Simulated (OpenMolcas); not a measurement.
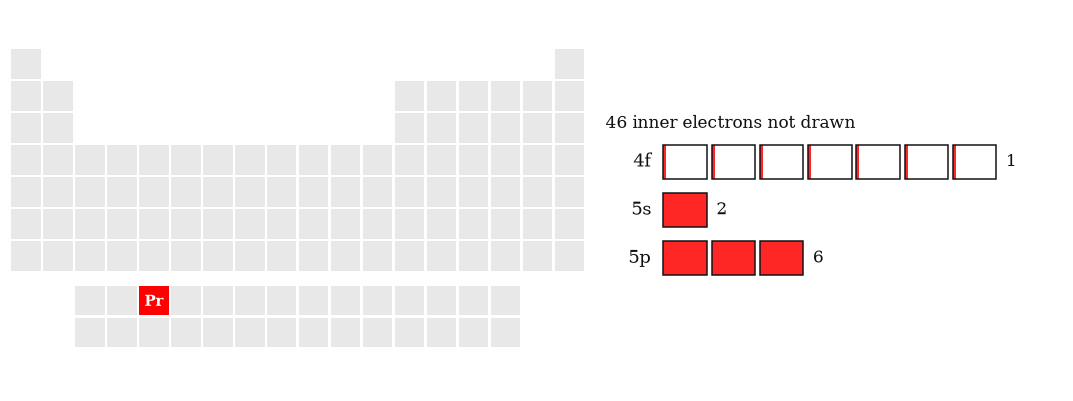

**Figure 1.** Left, the place of praseodymium in the periodic table; right, the outer shells of the leading configuration of the lowest level: a box for each of the 2l + 1 orbitals, shaded by the share of the shell that is filled, with the electron count at the right.

**Multiconfigurational calculation for Pr⁴⁺**

Pr⁴⁺, among 7 point charges of −0.25 e at 2.21 Å, pentagonal bipyramid (D5h), axial distortion 1.06, whose field is part of the energies. Computed at this level: state-averaged CASSCF, active space 1 electron in the shell 4f, basis ANO-RCC-VTZP, DKH2 scalar Hamiltonian, spin-orbit coupling by RASSI with atomic mean-field integrals (OpenMolcas).

### Input file
```
&GATEWAY
Coord
1

Pr 0.0 0.0 0.0
Basis=ANO-RCC-VTZP
Group=NoSym
NoMove
AngMom=0.0 0.0 0.0
AMFI
XField
7 Angstrom 0
2.210000 0.000000 0.000000 -0.250000
0.682928 2.101835 0.000000 -0.250000
-1.787928 1.299005 0.000000 -0.250000
-1.787928 -1.299005 0.000000 -0.250000
0.682928 -2.101835 0.000000 -0.250000
0.000000 0.000000 2.342600 -0.250000
0.000000 0.000000 -2.342600 -0.250000
&SEWARD
&RASSCF
FileOrb=start.orb
Symmetry=1
Spin=2
nActEl=1 0 0
Inactive=27
Ras2=7
CIRoot=7 7 1
SDav=7
CIMx=300
Iter=120 100
PrWF=0.3
OrbListing=Nothing
MaxOrb=0
>>> COPY $Project.JobIph JOB001
&RASSI
NrOfJobIphs=1 7
1 2 3 4 5 6 7
IphNames
JOB001
EJob
SpinOrbit
DIPRint=1.0
SOCoupling=1000.0
Subsets=2
Property=9
'ANGMOM' 1 'ANGMOM' 2 'ANGMOM' 3 'MLTPL  1' 1 'MLTPL  1' 2 'MLTPL  1' 3
'AMFI' 1 'AMFI' 2 'AMFI' 3
SOProperty=3
'ANGMOM' 1 'ANGMOM' 2 'ANGMOM' 3
```

The file start.orb holds starting orbitals from an earlier step. A driver script formed the levels outside the program, from RASSI's spin-orbit matrix and the active-space energies, averaged over the components of each term or state.

Run as:
```bash
OMP_NUM_THREADS=1 MOLCAS_MEM=2252 MOLCAS_PROJECT=a pymolcas a.inp > a.log  # once for each step of the input, in one work folder
```

### Log (extracts)
```
--- SEWARD ---
Basis set label: PR.ANO-RCC...8S7P5D3F2G1H.

      Electronic valence basis set:
      ------------------
      Associated Effective Charge  59.000000 au
      Associated Actual Charge     59.000000 au
      Nuclear Model: Point charge

      Shell  nPrim  nBasis  Cartesian Spherical Contaminant
         s      25       8        X
         p      22       7        X
         d      15       5                 X
         f      11       3                 X
         g       4       2                 X
         h       2       1                 X
                  Relativistic Douglas-Kroll-Hess integrals:
                    - DKH order of Hamiltonian: 2
                    - DKH order of Properties : 0
                  Atomic mean-field integrals
--- RASSCF ---
Wave function specifications:
      -----------------------------

      Number of closed shell electrons          54
      Number of electrons in active shells       1
      Max number of holes in RAS1 space          0
      Max nr of electrons in RAS3 space          0
      Number of inactive orbitals               27
      Number of active orbitals                  7
      Number of secondary orbitals              70
      Spin quantum number                      0.5
      State symmetry                             1
Orbital specifications:
      -----------------------

      Symmetry species                           1
                                                 a
      Frozen orbitals                            0
      Inactive orbitals                         27
      Active orbitals                            7
      RAS1 orbitals                              0
      RAS2 orbitals                              7
      RAS3 orbitals                              0
      Secondary orbitals                        70
      Deleted orbitals                           0
      Number of basis functions                104
      Number of CSFs                             7
      Number of root(s) required                 7
      Iter CI   SX   CI       RASSCF       Energy    max ROT     max BLB   max BLB  Level Ln srch  Step   QN
          iter iter root      energy       change     param      element    value   shift minimum  type update
 Nr of preliminary CI iterations:   1
      Total energies have been shifted. Add                -9000.00 au
        1   1    9    0  -228.44682265    0.00E+00  -1.66E-01*  25  41 1 -4.52E-01*  0.01   0.00    SX    NO
        2   1   10    0  -228.74346568   -2.97E-01* -5.80E-02   22  55 1  1.10E-01*  0.39   0.00    SX    NO
        3   1    9    0  -228.76106084   -1.76E-02* -1.69E-02   25  41 1 -2.27E-02*  0.29   0.00    SX    NO
        4   1    8    0  -228.76226950   -1.21E-03* -6.52E-03   22  55 1  7.57E-03*  0.32   0.00    SX    NO
        5   1    7    0  -228.76237383   -1.04E-04*  1.47E-03   21  54 1 -1.84E-03*  0.31   0.80    QN   YES
        6   1    6    0  -228.76238385   -1.00E-05*  1.10E-04   25  38 1  3.84E-04*  0.31   1.08    QN   YES
        7   1    5    0  -228.76238406   -2.17E-07* -3.46E-05   25  32 1 -7.77E-05   0.31   1.17    QN   YES
        8   1    5    0  -228.76238408   -1.36E-08*  1.99E-05   25  32 1 -3.52E-05   0.31   1.20    QN   YES
        9   1    4    0  -228.76238408   -2.40E-09   9.79E-06   25  38 1 -1.26E-05   0.31   1.37    QN   YES
      Convergence after  9 iterations
       10   1    4    0  -228.76238408   -5.35E-10   9.79E-06   25  38 1 -2.82E-06   0.31   1.37    QN   YES
      Natural orbitals and occupation numbers for root  1
      sym 1:  -0.000000   0.000000  -0.000000  -0.000000  -0.000000   1.000000  -0.000000
      Natural orbitals and occupation numbers for root  2
      sym 1:  -0.000000   1.000000   0.000000  -0.000000  -0.000000  -0.000000   0.000000
      Natural orbitals and occupation numbers for root  3
      sym 1:  -0.000000  -0.000000   1.000000  -0.000000   0.000000   0.000000  -0.000000
::    RASSCF root number  1 Total energy:  -9228.76267264
::    RASSCF root number  2 Total energy:  -9228.76267264
::    RASSCF root number  3 Total energy:  -9228.76265914
::    RASSCF root number  4 Total energy:  -9228.76265913
::    RASSCF root number  5 Total energy:  -9228.76257390
::    RASSCF root number  6 Total energy:  -9228.76172556
::    RASSCF root number  7 Total energy:  -9228.76172556
--- RASSI ---
SPIN-FREE ENERGIES:
  (Shifted by EMIN (a.u.) =      -9228.7626726379)

 SF State       Relative EMIN(au)   Rel lowest level(eV)    D:o, cm**(-1)      L_eff

     1             0.0000000000        0.0000000000              0.0000         3.0
     2             0.0000000000        0.0000000000              0.0000         3.0
     3             0.0000135024        0.0003674203              2.9634         3.0
     4             0.0000135038        0.0003674572              2.9637         3.0
     5             0.0000987382        0.0026868043             21.6705         3.0
     6             0.0009470804        0.0257713704            207.8601         3.0
     7             0.0009470804        0.0257713704            207.8601         3.0
     Dipole printing threshold changed to   1.00000000E+00

++ Dipole transition strengths (spin-free states):
   -----------------------------------------------
     for osc. strength at least  1.00000000E+00

  ( Max oscillator strength is only    2.1544465673573903E-011 )
--
Eigenvalues of complex Hamiltonian:
   -----------------------------------
  (Shifted by EMIN (a.u.) =      -9228.7626726379)

 SO State       Relative EMIN(au)   Rel lowest level(eV)    D:o, cm**(-1)     J-value

     1            -0.0082823959        0.0000000000              0.0000         2.1
     2            -0.0082823959        0.0000000000              0.0000         2.1
     3            -0.0082390426        0.0011797042              9.5150         2.5
     4            -0.0082390426        0.0011797042              9.5150         2.5
     5            -0.0074912719        0.0215275824            173.6317         1.2
     6            -0.0074912719        0.0215275824            173.6317         1.2
     7             0.0062254268        0.3947779677           3184.0990         3.2
     8             0.0062254268        0.3947779677           3184.0990         3.2
     9             0.0062788656        0.3962321127           3195.8275         3.5
    10             0.0062788656        0.3962321127           3195.8275         3.5
    11             0.0063587157        0.3984049452           3213.3526         2.6
    12             0.0063587157        0.3984049452           3213.3526         2.6
    13             0.0071696076        0.4204704368           3391.3228         1.4
    14             0.0071696076        0.4204704368           3391.3228         1.4
Weights of the five most important spin-orbit-free states for each spin-orbit state.

 SO State  Total energy (au)           Spin-free states, spin, and weights
 -------------------------------------------------------------------------------------------------------
    1        -0.008282       2 0.5  0.3573    1 0.5  0.3573    3 0.5  0.1427    4 0.5  0.1427    5 0.5  0.0000
    2        -0.008282       2 0.5  0.3573    1 0.5  0.3573    3 0.5  0.1427    4 0.5  0.1427    5 0.5  0.0000
    3        -0.008239       5 0.5  0.4257    4 0.5  0.2872    3 0.5  0.2871    2 0.5  0.0000    1 0.5  0.0000
    4        -0.008239       5 0.5  0.4257    4 0.5  0.2872    3 0.5  0.2871    2 0.5  0.0000    1 0.5  0.0000
    5        -0.007491       7 0.5  0.4200    6 0.5  0.4200    1 0.5  0.0800    2 0.5  0.0800    5 0.5  0.0000
    6        -0.007491       7 0.5  0.4200    6 0.5  0.4200    1 0.5  0.0800    2 0.5  0.0800    5 0.5  0.0000
    7         0.006225       3 0.5  0.3573    4 0.5  0.3573    2 0.5  0.1427    1 0.5  0.1427    5 0.5  0.0000
    8         0.006225       3 0.5  0.3573    4 0.5  0.3573    2 0.5  0.1427    1 0.5  0.1427    5 0.5  0.0000
    9         0.006279       5 0.5  0.5743    4 0.5  0.2129    3 0.5  0.2128    2 0.5  0.0000    1 0.5  0.0000
   10         0.006279       5 0.5  0.5743    4 0.5  0.2129    3 0.5  0.2128    2 0.5  0.0000    1 0.5  0.0000
   11         0.006359       1 0.5  0.4200    2 0.5  0.4200    6 0.5  0.0800    7 0.5  0.0800    5 0.5  0.0000
   12         0.006359       1 0.5  0.4200    2 0.5  0.4200    6 0.5  0.0800    7 0.5  0.0800    5 0.5  0.0000
```

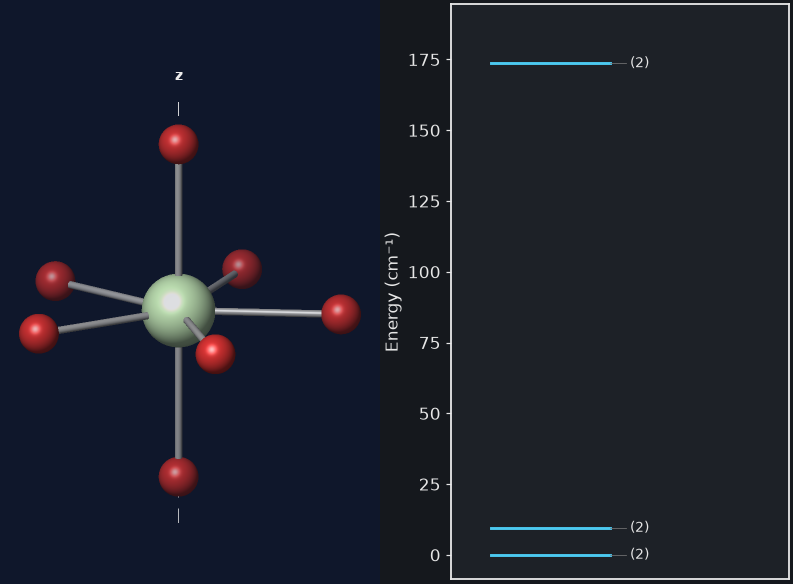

**Figure 2.** Pr⁴⁺ (4f) among 7 point charges of −0.25 e at 2.21 Å, arranged as: pentagonal bipyramid (D5h), axial distortion 1.06, with its levels. Labels give the representation in O, Td, D4 or D3 as the site allows (double group for half-integer spin) where it could be assigned and, in brackets, the degeneracy; spin-free states, where drawn, share the zero of the spin-orbit levels. The ground level is a Kramers doublet, 100 % from states of spin multiplicity 2, effective J = 2.50, with |mJ| = 3/2 the largest share (100 %). Its principal g values are 0.00, 0.00 and 2.57, easy-axis. The next level lies at 9.5 cm⁻¹. The lowest J multiplet spreads over 174 cm⁻¹.

### Results in brief

```
                                 quantity                                                                 value
                                  outcome                                                             converged
      energy of the lowest spin-free term                                                   −9228.76267 hartree
    energy of the lowest spin-orbit level                                                   −9228.77096 hartree
largest spread among components of a term                                                              0.0 cm⁻¹
                                 hardware  1 thread of Arm Neoverse V2, 24 GiB of memory available, shared host
                                wall time                                                                 6.2 s
```

### Notes

To bear in mind: point charges have no covalency.
